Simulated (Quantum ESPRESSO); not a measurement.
System: KI, space group Pm-3m.

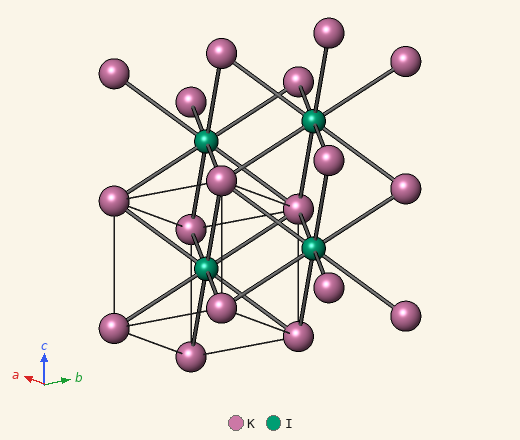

The structure (potassium pink, iodine teal). 1×2×2 cells are drawn. Some periodic images of atoms are drawn too.

```xyz
2
Lattice="4.1210 0.0000 0.0000 0.0000 4.1210 0.0000 0.0000 0.0000 4.1210" Properties=species:S:1:pos:R:3 pbc="T T T"
K     0.0000    0.0000    0.0000
I     2.0605    2.0605    2.0605
```

Computed with Quantum ESPRESSO 7.5: DFT LDA, scalar-relativistic, plane waves, PseudoDojo norm-conserving pseudopotentials. Run with cutoff 72 Ry, 6×6×6 k-mesh, fixed occupations, acoustic sum rule “simple”. Semilocal functionals usually give gaps that are too small, and light masses that are too light along with them. Spin–orbit coupling is left out, which can shift and split bands of the heavier elements.

Each mode apart, no LO-TO term.

What does the calculation give for the infrared spectrum?

2 atoms give 3 optical modes at Γ; symmetry groups them and decides which can show, and 1 distinct line is stronger than 1 % of the strongest. The crystal has an inversion centre, so only odd (u) modes absorb infrared light. The strongest infrared line lies at 88 cm⁻¹ (T_1u G_15 G_4- I).

Infrared lines, with heights relative to the strongest:

| position (cm⁻¹) | lines merged | label | IR intensity, relative |
| --- | --- | --- | --- |
| 88 | 3 | T_1u G_15 G_4- I | 100 |

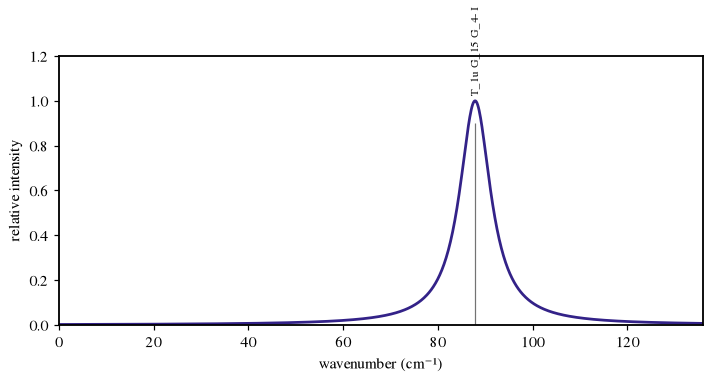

The infrared spectrum, broadened with Lorentzians of width 8 cm⁻¹; bars mark the lines.

Measured cost of this study's runs, whether or not they are used above (LDA, KI, 2 atoms, cutoff 72 Ry), on shared hosts:

| program | run | k-mesh | dense mesh | hardware | runs | wall time |
| --- | --- | --- | --- | --- | --- | --- |
| Quantum ESPRESSO's pw.x | SCF | 4×4×4 | – | 4 MPI ranks of Arm Neoverse V1 | 7 | 3.2 to 4.9 s each |
| Quantum ESPRESSO's pw.x | cell relaxation | 6×6×6 | – | 4 MPI ranks of Arm Neoverse V1 | 1 | 37 s |
| Quantum ESPRESSO's pw.x | SCF | 6×6×6 | – | 4 MPI ranks of Arm Neoverse V1 | 1 | 5.9 s |
| Quantum ESPRESSO's pw.x | states at fixed density | 16×16×16 | 16×16×16 | 4 MPI ranks of Arm Neoverse V1 | 1 | 52 s |
| Quantum ESPRESSO's pw.x | bands at fixed density | – | – | 4 MPI ranks of Arm Neoverse V1 | 8 | 2.4 to 43 s each |
| Quantum ESPRESSO's ph.x | phonons by linear response | 6×6×6 | – | 4 MPI ranks of Arm Neoverse V1 | 1 | 87 s |
| Quantum ESPRESSO's dynmat.x | zone-centre modes, IR and Raman | 6×6×6 | – | 1 thread of Arm Neoverse V1 | 2 | 0.45 s each |

Each time is that of one step. Some steps read the files of earlier runs, which need not all be listed here.

[Launcher and loader lines and one remark on files are left out of these logs.]

[Logs are printed without paths, hosts, clocks, repeated set-up lines and the standing remarks that a program may print on its own settings, such as how far it seeks lower states.]

[Hosts, paths, dates, database ids (printed as entryN), source tags and the programs' standing remarks are cut or masked in the printed files.]
